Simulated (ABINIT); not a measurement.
# A GW run on Ca2FeH6 (Fm-3m) in ABINIT, with inputs changed, part 2 of 2

A base run on Ca2FeH6 (Fm-3m), then changed inputs.

ABINIT 10.8.3.22 (patched build); LDA and many-body steps on it, plane waves. Known limits of the many-body steps: not at the basis limit; no spin polarisation; d states lean on the start; coarse k mesh.

So far. Step 2 (Screening, 2×2×2 mesh, 49 bands, screening to 87.1 eV): Local fields lower ε∞ by 14 %. On a Γ-centred mesh this coarse the value itself is usually too large, while a short band sum pulls it down. Step 3 (Base): The gap on the mesh goes from 1.21 eV to 2.36 eV, a correction of +1.14 eV.

**6. No symmetry in the self-energy**

Level of this step: G0W0 on LDA, plane waves, norm-conserving pseudopotentials (ABINIT).

run.abi reads:

```
acell 3*1.0 Angstrom
rprim 
  0.000000000000 3.496077550000 3.496077550000
  3.496077550000 0.000000000000 3.496077550000
  3.496077550000 3.496077550000 0.000000000000
ntypat 3
znucl 20 26 1
natom 9
typat 1 1 2 3 3 3 3 3 3
xred 
  0.250000000000 0.250000000000 0.250000000000
  0.750000000000 0.750000000000 0.750000000000
  0.000000000000 0.000000000000 0.000000000000
  0.771967350000 0.228032650000 0.228032650000
  0.228032650000 0.771967350000 0.771967350000
  0.228032650000 0.771967350000 0.228032650000
  0.771967350000 0.228032650000 0.771967350000
  0.228032650000 0.228032650000 0.771967350000
  0.771967350000 0.771967350000 0.228032650000
pp_dirpath "pseudos"
pseudos "Ca.upf, Fe.upf, H.upf"
ecut 39
ngkpt 2 2 2
nshiftk 1
shiftk 0 0 0
kptopt 1
chksymbreak 0
istwfk *1
occopt 1
irdwfk 1
optdriver 4
nband 49
gwcalctyp 0
ecutsigx 39
symsigma 0
nkptgw 2
kptgw 
  0.5000000000 0.5000000000 0.0000000000
  0.0000000000 0.0000000000 0.0000000000
bdgw 
  20 23
  19 23
ecuteps 3.2
irdscr 1
ppmodel 1
indata_prefix "in"
outdata_prefix "out"
tmpdata_prefix "tmp"
```

Started as:

```sh
$ abinit run.abi > log
```

Output:

```text
.Version 10.8.3.22 of ABINIT. v10.8.2 released Aug 2026.

 Symmetries : space group Fm -3 m (#225); Bravais cF (face-center cubic)
[... echo of the input left out ...]
== DATASET  1 ==================================================================
-   mpi_nproc: 1, omp_nthreads: -1 (-1 if OMP is not activated)

--- !DatasetInfo
iteration_state: {dtset: 1, }
dimensions: {natom: 9, nkpt: 3, mband: 49, nsppol: 1, nspinor: 1, nspden: 1, mpw: 6754, }
cutoff_energies: {ecut:  39.0, pawecutdg:  -1.0, }
[...]
Band     E0 <VxcDFT>   SigX SigC(E0)      Z dSigC/dE  Sig(E)    E-E0       E
[...]
22   7.475 -19.325 -12.293  -3.952   0.774  -0.292 -16.942   2.383   9.858
       23   7.475 -19.325 -12.293  -3.953   0.774  -0.292 -16.942   2.383   9.858

== END DATASET(S) ==============================================================
================================================================================

 -outvars: echo values of variables after computation  --------
           etotal      0.0000000000E+00
            nband          49
             nkpt           3
          spgroup         225
 [... the other variables as echoed above ...]

 Calculation completed.
```

Wall time 21 s (1 MPI rank of Arm Neoverse N1, shared host); peak memory 0.33 GiB.

This step gave:

- G0W0 gap on the points computed: 2.359 eV
- starting gap on the mesh: 1.215 eV
- k of the valence top: 0.5, 0.5, 0
- k of the conduction bottom: 0.5, 0.5, 0
- least direct G0W0 gap on the computed points: 2.359 eV

Against G0W0 in ABINIT (2×2×2 mesh, 49 bands, screening to 87.1 eV, Godby-Needs plasmon pole), the gap moves by +0.000 eV.

**7. Smaller part of the screening matrix**

Edit run.abi of step 6 so:

```diff
@@ -34,3 +34,3 @@
 ecutsigx 39
-symsigma 0
+symsigma 1
 nkptgw 2
@@ -42,3 +42,3 @@
   19 23
-ecuteps 3.2
+ecuteps 1.6
 irdscr 1
```

Started as:

```sh
$ abinit run.abi > log
```

Output:

```text
.Version 10.8.3.22 of ABINIT. v10.8.2 released Aug 2026.

 Symmetries : space group Fm -3 m (#225); Bravais cF (face-center cubic)
[... echo of the input left out ...]
== DATASET  1 ==================================================================
-   mpi_nproc: 1, omp_nthreads: -1 (-1 if OMP is not activated)

--- !DatasetInfo
iteration_state: {dtset: 1, }
dimensions: {natom: 9, nkpt: 3, mband: 49, nsppol: 1, nspinor: 1, nspden: 1, mpw: 6754, }
cutoff_energies: {ecut:  39.0, pawecutdg:  -1.0, }
electrons: {nelect:   4.20000000E+01, charge:   0.00000000E+00, occopt:   1.00000000E+00, tsmear:   1.00000000E-02, }

 SIGMA: Calculation of the GW corrections

 Based on a program developped by R.W. Godby, V. Olevano, G. Onida, and L. Reining.
 Incorporated in ABINIT by V. Olevano, G.-M. Rignanese, and M. Torrent.
.Using double precision arithmetic ; gwpc =  8

[... cell and pseudopotentials left out ...]
--------------------------------------------------------------------------------

 ==== K-mesh for the wavefunctions ====
 Number of points in the irreducible wedge :     3
[... list of points left out ...]
 Together with 48 symmetry operations and time-reversal symmetry
 yields     8 points in the full Brillouin Zone.

 ==== Q-mesh for screening function ====
 Number of points in the irreducible wedge :     3
[... list of points left out ...]
 Together with 48 symmetry operations and time-reversal symmetry
 yields     8 points in the full Brillouin Zone.

 vcoul_init : cutoff-mode = AUXILIARY_FUNCTION
 q-points for optical limit:   1
     1)      0.000010    0.000020    0.000030
 setmesh: FFT mesh size selected  =    54x   54x   54
          total number of points  =       157464

 Number of electrons calculated from density =   42.0000; Expected =   42.0000
[...]
number of omega for Sigma on real axis              0
 max omega for Sigma on real axis  [eV]           0.00
 zcut for avoiding poles [eV]                     0.10

 EPSILON^-1 parameters (SCR file):
 dimension of the eps^-1 matrix on file            169
 dimension of the eps^-1 matrix used                59
 number of plane-waves for wavefunctions          6735
 number of bands                                    49
 number of q-points in IBZ                           3
 number of frequencies                               2
 number of real frequencies                          1
 number of imag frequencies                          1

 matrix elements of self-energy operator (all in [eV])

 Perturbative Calculation

--- !SelfEnergy_ee
iteration_state: {dtset: 1, }
kpoint     : [   0.500,    0.500,    0.000, ]
spin       : 1
KS_gap     :    1.215
QP_gap     :    2.955
Delta_QP_KS:    1.740
data: !SigmaeeData |
     Band     E0 <VxcDFT>   SigX SigC(E0)      Z dSigC/dE  Sig(E)    E-E0       E
       20   4.782 -24.523 -29.139   5.277   0.747  -0.338 -24.029   0.494   5.276
       21   4.782 -24.523 -29.139   5.277   0.747  -0.338 -24.029   0.494   5.276
       22   5.997 -20.625 -14.561  -3.228   0.788  -0.269 -18.391   2.234   8.231
[...]
--- !SelfEnergy_ee
iteration_state: {dtset: 1, }
kpoint     : [   0.000,    0.000,    0.000, ]
spin       : 1
KS_gap     :    2.759
QP_gap     :    4.874
Delta_QP_KS:    2.115
data: !SigmaeeData |
     Band     E0 <VxcDFT>   SigX SigC(E0)      Z dSigC/dE  Sig(E)    E-E0       E
[...]
22   7.475 -19.325 -12.293  -3.802   0.791  -0.265 -16.772   2.554  10.029
       23   7.475 -19.325 -12.293  -3.802   0.791  -0.265 -16.772   2.554  10.029

== END DATASET(S) ==============================================================
================================================================================

 -outvars: echo values of variables after computation  --------
           etotal      0.0000000000E+00
            nband          49
             nkpt           3
          spgroup         225
 [... the other variables as echoed above ...]

 Calculation completed.
```

Elapsed: 8.6 s, on 1 MPI rank; peak memory 0.32 GiB.

This step gave:

* G0W0 gap on the points computed: 2.955 eV
* starting gap on the mesh: 1.215 eV
* k of the valence top: 0.5, 0.5, 0
* k of the conduction bottom: 0.5, 0.5, 0
* Z at the valence top: 0.747
* Z at the conduction bottom: 0.788
* least direct G0W0 gap on the computed points: 2.955 eV

**8. More bands than the file holds**

Edit run.abi of step 7 so:

```diff
@@ -31,3 +31,3 @@
 optdriver 4
-nband 49
+nband 147
 gwcalctyp 0
@@ -42,3 +42,3 @@
   19 23
-ecuteps 1.6
+ecuteps 3.2
 irdscr 1
```

Started as:

```sh
$ abinit run.abi > log
```

Output:

```text
.Version 10.8.3.22 of ABINIT. v10.8.2 released Aug 2026.

 Symmetries : space group Fm -3 m (#225); Bravais cF (face-center cubic)
================================================================================
 Values of the parameters that define the memory need of the present run
     intxc =       0    ionmov =       0      iscf =       7    lmnmax =       6
     lnmax =       6     mgfft =      54  mpssoang =       3    mqgrid =    3001
     natom =       9  nloc_mem =       1    nspden =       1   nspinor =       1
    nsppol =       1      nsym =      48    n1xccc =    2501    ntypat =       3
    occopt =       1   xclevel =       1
-    mband =         147        mffmem =           1         mkmem =           3
       mpw =        6754          nfft =      157464          nkpt =           3
================================================================================
  Rough estimation (10% accuracy) of disk space for files :
================================================================================

--------------------------------------------------------------------------------
------------- Echo of variables that govern the present computation ------------
--------------------------------------------------------------------------------
 -outvars: echo values of preprocessed input variables --------
            acell      1.8897261259E+00  1.8897261259E+00  1.8897261259E+00 Bohr

             bdgw          20      23      19      23
      chksymbreak           0
             ecut      3.90000000E+01 Hartree
          ecuteps      3.20000000E+00 Hartree
         ecutsigx      3.90000000E+01 Hartree
          ecutwfn      3.90000000E+01 Hartree
-          fftalg         112
           irdscr           1
           irdwfk           1

[...]
.Using double precision arithmetic ; gwpc =  8

 Real(R)+Recip(G) space primitive vectors, cartesian coordinates (Bohr,Bohr^-1):
 R(1)=  0.0000000  6.6066291  6.6066291  G(1)= -0.0756816  0.0756816  0.0756816
 R(2)=  6.6066291  0.0000000  6.6066291  G(2)=  0.0756816 -0.0756816  0.0756816
 R(3)=  6.6066291  6.6066291  0.0000000  G(3)=  0.0756816  0.0756816 -0.0756816
 Unit cell volume ucvol=  5.7672632E+02 bohr^3
 Angles (23,13,12)=  6.00000000E+01  6.00000000E+01  6.00000000E+01 degrees

--- Pseudopotential description ------------------------------------------------
- Ca Generated using ONCVPSP code by D. R. Hamann
- 20.00000  10.00000  180309                  znucl, zion, pspdat
12 -1012 2 -1 1724                            pspcod,pspxc,lmax,lloc,mmax
     nproj     2     2     2
  pspatm : epsatm=   12.51424511
         --- l  ekb(1:nproj) -->
[...]
pspatm: atomic psp has been read  and splines computed

- Fe Generated using ONCVPSP code by D. R. Hamann
- 26.00000  16.00000  180309                  znucl, zion, pspdat
12 -1012 2 -1 1408                            pspcod,pspxc,lmax,lloc,mmax
     nproj     2     2     2
  pspatm : epsatm=   15.14527392
         --- l  ekb(1:nproj) -->
[...]
2   -5.598275   -2.050812
 pspatm: atomic psp has been read  and splines computed

- H Generated using ONCVPSP code by D. R. Hamann
-  1.00000   1.00000  180309                  znucl, zion, pspdat
12 -1012 1 -1 1180                            pspcod,pspxc,lmax,lloc,mmax
     nproj     2     1     0
  pspatm : epsatm=    0.35439867
         --- l  ekb(1:nproj) -->
             0   -1.665338   -0.519510
             1   -0.275071
 pspatm: atomic psp has been read  and splines computed

   1.77660656E+03                                ecore*ucvol(ha*bohr**3)
--------------------------------------------------------------------------------

--- !ERROR
message: |
    Number of bands stored WFK file is less than required.
    WFK mband: 53, self-energy nband: 147

--- from the log ---
Number of bands stored WFK file is less than required.
    WFK mband: 53, self-energy nband: 147
```

Run time: 3.2 s. Hardware: 1 MPI rank; peak memory 0.05 GiB.

The run stopped with an error after 3.2 s.

The program's words: Number of bands stored WFK file is less than required. WFK mband: 53, self-energy nband: 147

The fault put into this input: more bands than the file holds.

**9. Point off the mesh**

Edit run.abi of step 8 so:

```diff
@@ -31,3 +31,3 @@
 optdriver 4
-nband 147
+nband 49
 gwcalctyp 0
@@ -35,9 +35,7 @@
 symsigma 1
-nkptgw 2
+nkptgw 1
 kptgw 
-  0.5000000000 0.5000000000 0.0000000000
-  0.0000000000 0.0000000000 0.0000000000
+  0.137 0.291 0
 bdgw 
-  20 23
-  19 23
+  21 22
 ecuteps 3.2
```

Started as:

```sh
$ abinit run.abi > log
```

Output:

```text
.Version 10.8.3.22 of ABINIT. v10.8.2 released Aug 2026.

 Symmetries : space group Fm -3 m (#225); Bravais cF (face-center cubic)
================================================================================
 Values of the parameters that define the memory need of the present run
     intxc =       0    ionmov =       0      iscf =       7    lmnmax =       6
     lnmax =       6     mgfft =      54  mpssoang =       3    mqgrid =    3001
     natom =       9  nloc_mem =       1    nspden =       1   nspinor =       1
    nsppol =       1      nsym =      48    n1xccc =    2501    ntypat =       3
    occopt =       1   xclevel =       1
-    mband =          49        mffmem =           1         mkmem =           3
       mpw =        6754          nfft =      157464          nkpt =           3
================================================================================
  Rough estimation (10% accuracy) of disk space for files :
================================================================================

--------------------------------------------------------------------------------
------------- Echo of variables that govern the present computation ------------
--------------------------------------------------------------------------------
 -outvars: echo values of preprocessed input variables --------
            acell      1.8897261259E+00  1.8897261259E+00  1.8897261259E+00 Bohr

             bdgw          21      22
      chksymbreak           0
             ecut      3.90000000E+01 Hartree
          ecuteps      3.20000000E+00 Hartree
         ecutsigx      3.90000000E+01 Hartree
          ecutwfn      3.90000000E+01 Hartree
-          fftalg         112
           irdscr           1
           irdwfk           1

              ixc       -1012
[...]
- Ca Generated using ONCVPSP code by D. R. Hamann
- 20.00000  10.00000  180309                  znucl, zion, pspdat
12 -1012 2 -1 1724                            pspcod,pspxc,lmax,lloc,mmax
     nproj     2     2     2
  pspatm : epsatm=   12.51424511
         --- l  ekb(1:nproj) -->
[...]
pspatm: atomic psp has been read  and splines computed

- Fe Generated using ONCVPSP code by D. R. Hamann
- 26.00000  16.00000  180309                  znucl, zion, pspdat
12 -1012 2 -1 1408                            pspcod,pspxc,lmax,lloc,mmax
     nproj     2     2     2
  pspatm : epsatm=   15.14527392
         --- l  ekb(1:nproj) -->
[...]
2   -5.598275   -2.050812
 pspatm: atomic psp has been read  and splines computed

- H Generated using ONCVPSP code by D. R. Hamann
-  1.00000   1.00000  180309                  znucl, zion, pspdat
12 -1012 1 -1 1180                            pspcod,pspxc,lmax,lloc,mmax
     nproj     2     1     0
  pspatm : epsatm=    0.35439867
         --- l  ekb(1:nproj) -->
             0   -1.665338   -0.519510
             1   -0.275071
 pspatm: atomic psp has been read  and splines computed

   1.77660656E+03                                ecore*ucvol(ha*bohr**3)
--------------------------------------------------------------------------------

 ==== K-mesh for the wavefunctions ====
 Number of points in the irreducible wedge :     3
 Reduced coordinates and weights :

     1)     0.00000000E+00  0.00000000E+00  0.00000000E+00       0.12500
     2)     5.00000000E-01  0.00000000E+00  0.00000000E+00       0.50000
     3)     5.00000000E-01  5.00000000E-01  0.00000000E+00       0.37500

 Together with 48 symmetry operations and time-reversal symmetry
 yields     8 points in the full Brillouin Zone.

--- !ERROR
message: |
    k-point [ 1.3700E-01,  2.9100E-01,  0.0000E+00]  not in the list of k points treated in the preparatory SCF run.
     Change kptgw, or shiftk of previous run.

--- from the log ---
k-point [ 1.3700E-01,  2.9100E-01,  0.0000E+00]  not in the list of k points treated in the preparatory SCF run.
     Change kptgw, or shiftk of previous run.
```

The job ended after 3.2 s (1 MPI rank; peak memory 0.05 GiB).

The run stopped with an error after 3.2 s.

The program's words: k-point [ 1.3700E-01,  2.9100E-01,  0.0000E+00]  not in the list of k points treated in the preparatory SCF run. Change kptgw, or shiftk of previous run.

The fault put into this input: point off the mesh.

**10. The runs together**

Times are wall times on 1 MPI rank of Arm Neoverse N1, shared host, good to a factor of about two. A run's time includes the screening step that it read.

```csv
run,mesh,bands,screening cutoff (eV),DFT gap (eV),gap on the mesh (eV),direct (eV),ε∞ used,time
base,2×2×2,49,87.1,1.215,2.359,2.359,5.04,37 s
fewer bands in the self-energy,2×2×2,41,87.1,1.215,2.388,2.388,5.04,36 s
scissors in G,2×2×2,49,87.1,1.215,2.437,2.437,5.04,37 s
no symmetry in the self-energy,2×2×2,49,87.1,1.215,2.359,2.359,5.04,46 s
smaller part of the screening matrix,2×2×2,49,43.5,1.215,2.955,2.955,5.04,34 s
```

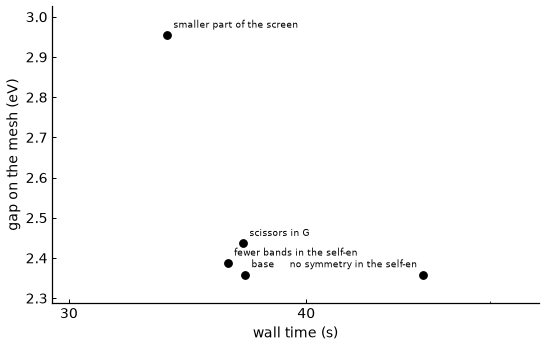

Result against wall time.

**11. Results**

- base: 2.359 eV
- fewer bands in the self-energy: 2.388 eV
- scissors in G: 2.437 eV
- no symmetry in the self-energy: 2.359 eV
- smaller part of the screening matrix: 2.955 eV
- known limits: not at the basis limit; no spin polarisation; d states lean on the start; coarse k mesh

What this shows: Fewer bands in the self-energy: +0.029 eV against base (keys changed: nband). Scissors in G: +0.078 eV against base (keys changed: mbpt_sciss). No symmetry in the self-energy: no change against base (keys changed: symsigma). Smaller part of the screening matrix: +0.596 eV against base (keys changed: ecuteps). Bands and cutoff are finite, so the gap is not at the basis limit. The miss can reach some tenths of an eV and take either sign; the mesh is an error of its own. In the G0W0 runs levels were corrected at 2 k points alone, so a gap called «on the mesh» is the least over those, and an edge elsewhere would be missed. The 2×2×2 mesh is coarse for this cell, which bears on the long-range parts of exchange and screening. The runs have no spin polarisation. For a closed low-spin shell that is the natural state; where a d or f shell is open it is a constraint, and the gap is then not the crystal's own. With d states at the gap, one-shot GW leans hard on its start.

[Paths, hosts, dates, memory and timing lines, banners, echoed tables and standing remarks are left out of the program output.]

[Logs are printed without paths, hosts, clocks, repeated set-up lines and the standing remarks that a program may print on its own settings, such as how far it seeks lower states.]

[Runs of the session that timed out or met a known fault of the program may be left out.]

[Hosts, paths, dates, database ids (printed as entryN), source tags and the programs' standing remarks are cut or masked in the printed files.]

[G0W0 gaps are taken among the corrected bands and points alone; a level outside them can change the order at an edge.]

[Where the unnamed code stands beside ABINIT at settings called matched, ABINIT's density can come from a denser mesh and the files from another edition; pairs whose starting gaps differed by over 0.03 eV were left out, so agreement reads better than it is.]
